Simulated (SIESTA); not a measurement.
# A series of single points on ScF3

System: ScF3 (Pm-3m, 4 atoms in the cell).
Method: Kohn-Sham DFT of a periodic cell, LDA, PseudoDojo 0.4 standard, converted to PSML, no spin polarisation (SIESTA 5.4.2).

The 7 runs differ only in the geometry, by an even scaling of the cell at fixed fractional positions. The structure derives from an entry of the Crystallography Open Database.

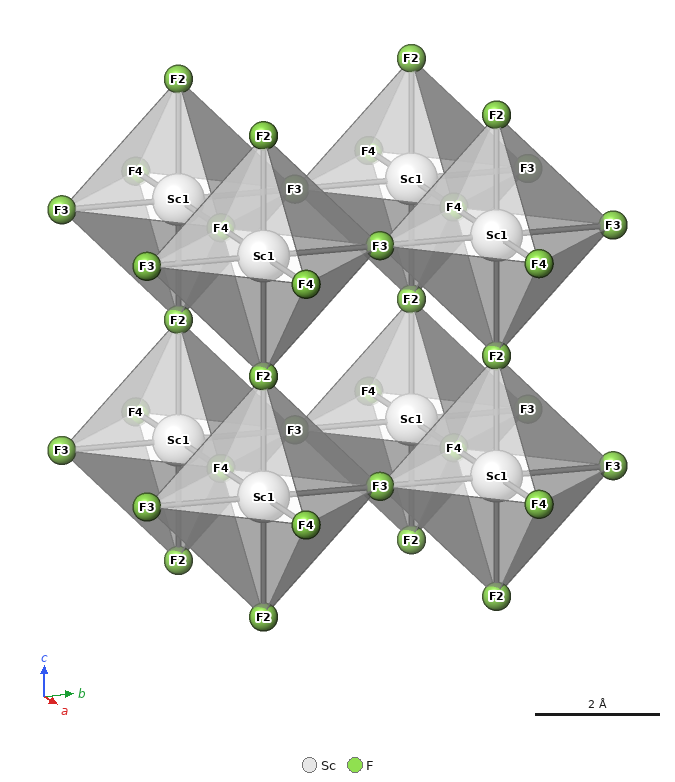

Figure 1. The structure of run 4 (polyhedral view of the cell of the calculation, seen slightly off an axis; polyhedra are completed across the faces of the cell; atoms are numbered from 1 in the order of the input). An atom can appear more than once, as a periodic image.

**Input of run 4**
```
SystemName                      ScF3
SystemLabel                     ScF3
NumberOfSpecies                 2
NumberOfAtoms                   4
%block ChemicalSpeciesLabel
  1  21 Sc
  2   9 F
%endblock ChemicalSpeciesLabel

LatticeConstant                 1.0 Ang
%block LatticeVectors
     4.0124500000     0.0000000000     0.0000000000
     0.0000000000     4.0124500000     0.0000000000
     0.0000000000     0.0000000000     4.0124500000
%endblock LatticeVectors
AtomicCoordinatesFormat         Fractional
%block AtomicCoordinatesAndAtomicSpecies
     0.0000000000     0.0000000000     0.0000000000  1  Sc
     0.0000000000     0.0000000000     0.5000000000  2  F
     0.0000000000     0.5000000000     0.0000000000  2  F
     0.5000000000     0.0000000000     0.0000000000  2  F
%endblock AtomicCoordinatesAndAtomicSpecies

%block kgrid.MonkhorstPack
    7   0   0  0.0
    0   7   0  0.0
    0   0   7  0.0
%endblock kgrid.MonkhorstPack
XC.Functional                   LDA
XC.Authors                      PW92
PAO.BasisSize                   DZP
PAO.EnergyShift                 0.003 Ry
Mesh.Cutoff                     800 Ry
OccupationFunction              FD
ElectronicTemperature           0.05 eV
MaxSCFIterations                120
SCF.MustConverge                false
SCF.Mixer.Method                Pulay
SCF.Mixer.Weight                0.25
SCF.Mixer.History               8
SCF.DM.Tolerance                5.0e-05
SCF.H.Tolerance                 1.0e-03 eV
WriteForces                     true
Charge.Mulliken                 end
%block PAO.Basis
  Sc 5
  n=3 0 2
    3.340 0.000
  n=4 0 2
    9.077 0.000
  n=3 1 2
    3.805 0.000
  n=4 1 1
    9.077
  n=3 2 2
    6.941 0.000
%endblock PAO.Basis
```

Command:
```bash
siesta ScF3.fdf > ScF3.out 2>&1
```

Run 3 differs from it as follows:
```diff
-     4.0124500000     0.0000000000     0.0000000000
-     0.0000000000     4.0124500000     0.0000000000
-     0.0000000000     0.0000000000     4.0124500000
+     3.9855199940     0.0000000000     0.0000000000
+     0.0000000000     3.9855199940     0.0000000000
+     0.0000000000     0.0000000000     3.9855199940
```

**Results, with one run withheld**

```tsv
run	volume per atom (Å³)	free energy per atom, from the lowest run given (meV)	pressure (GPa)	gap on the mesh (eV)
1	15.181	10.44	5.41	6.35
2	15.504	2.12	2.89	6.25
3	15.827	?	?	?
4	16.150	0.00	−1.60	6.06
5	16.473	5.08	−3.39	5.96
6	16.796	13.56	−5.03	5.86
7	17.119	25.31	−6.59	5.77
```

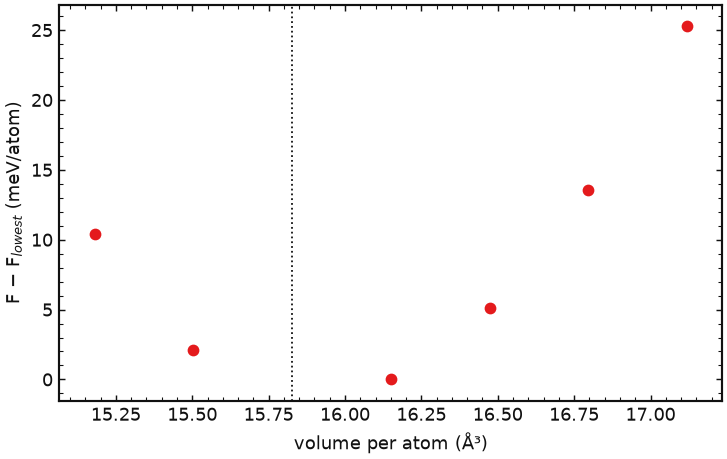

Figure 2. Free energy per atom of the runs given; the dotted line marks run 3.

Estimate the energy of run 3 from the others.

A cubic polynomial in V^(−2/3) (the Birch–Murnaghan form), fitted to the 6 runs given, misses them by at most 0.06 meV per atom. With x = V^(−2/3) − 0.15632 Å⁻², it reads F = 0.29346 − 1702.2 x + 4.628e+05 x² + 1.219e+06 x³ (meV per atom). At run 3 it gives −1.15 meV per atom, and the run itself gives −1.19. The slope of the fit gives a pressure −dF/dV of 0.49 GPa there, and the run prints 0.48 GPa. The fit has its minimum at 15.901 Å³ per atom, where V d²F/dV² gives 105 GPa: the bulk modulus at this level, since symmetry fixes the shape and the positions. The gap on the mesh goes, without turning, from 6.35 eV in run 1 to 5.77 eV in run 7; run 3 has 6.15 eV. These are gaps of this functional on this mesh, which can miss the band edges; they aren't the measured gap.

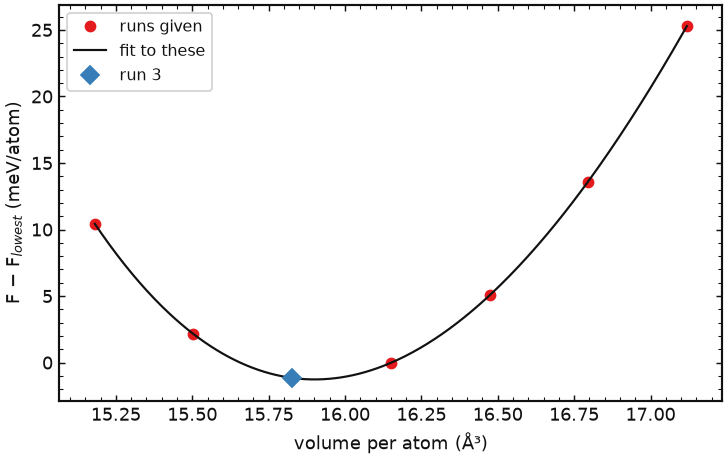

Figure 3. The fit and the withheld run.

**Some lines of the output (run 3)**
```
[...]
outcell: Cell volume (Ang**3)        :     63.3075
stepf: Fermi-Dirac step function
siesta: Etot    =     -3327.200696
siesta: FreeEng =     -3327.200696
        iscf     Eharris(eV)        E_KS(eV)     FreeEng(eV)     dDmax    Ef(eV) dHmax(eV)
siesta: E_KS(eV) =            -3330.2380
siesta: E_KS - E_eggbox =     -3330.2380
siesta: Etot    =     -3330.237992
siesta: FreeEng =     -3330.237992
siesta:         Fermi =      -7.961980
siesta: Cell volume =         63.307473 Ang**3
    Orbital volume contribution        =           2.399837 eV
```

Notes: Points of doubt noted for this run: mulliken charges of long orbitals. With a small basis of atomic orbitals these values can differ much from converged plane-wave results.

Time and hardware: 7 timed runs behind this (LDA single point; inputs of 4 atoms) took 33 to 40 s of wall time each (median 35 s), on one thread of Intel Xeon 6975P-C (Granite Rapids). Launch command of the longest: `siesta < ScF3.fdf > ScF3.out 2>&1`. The hosts were shared with other jobs.
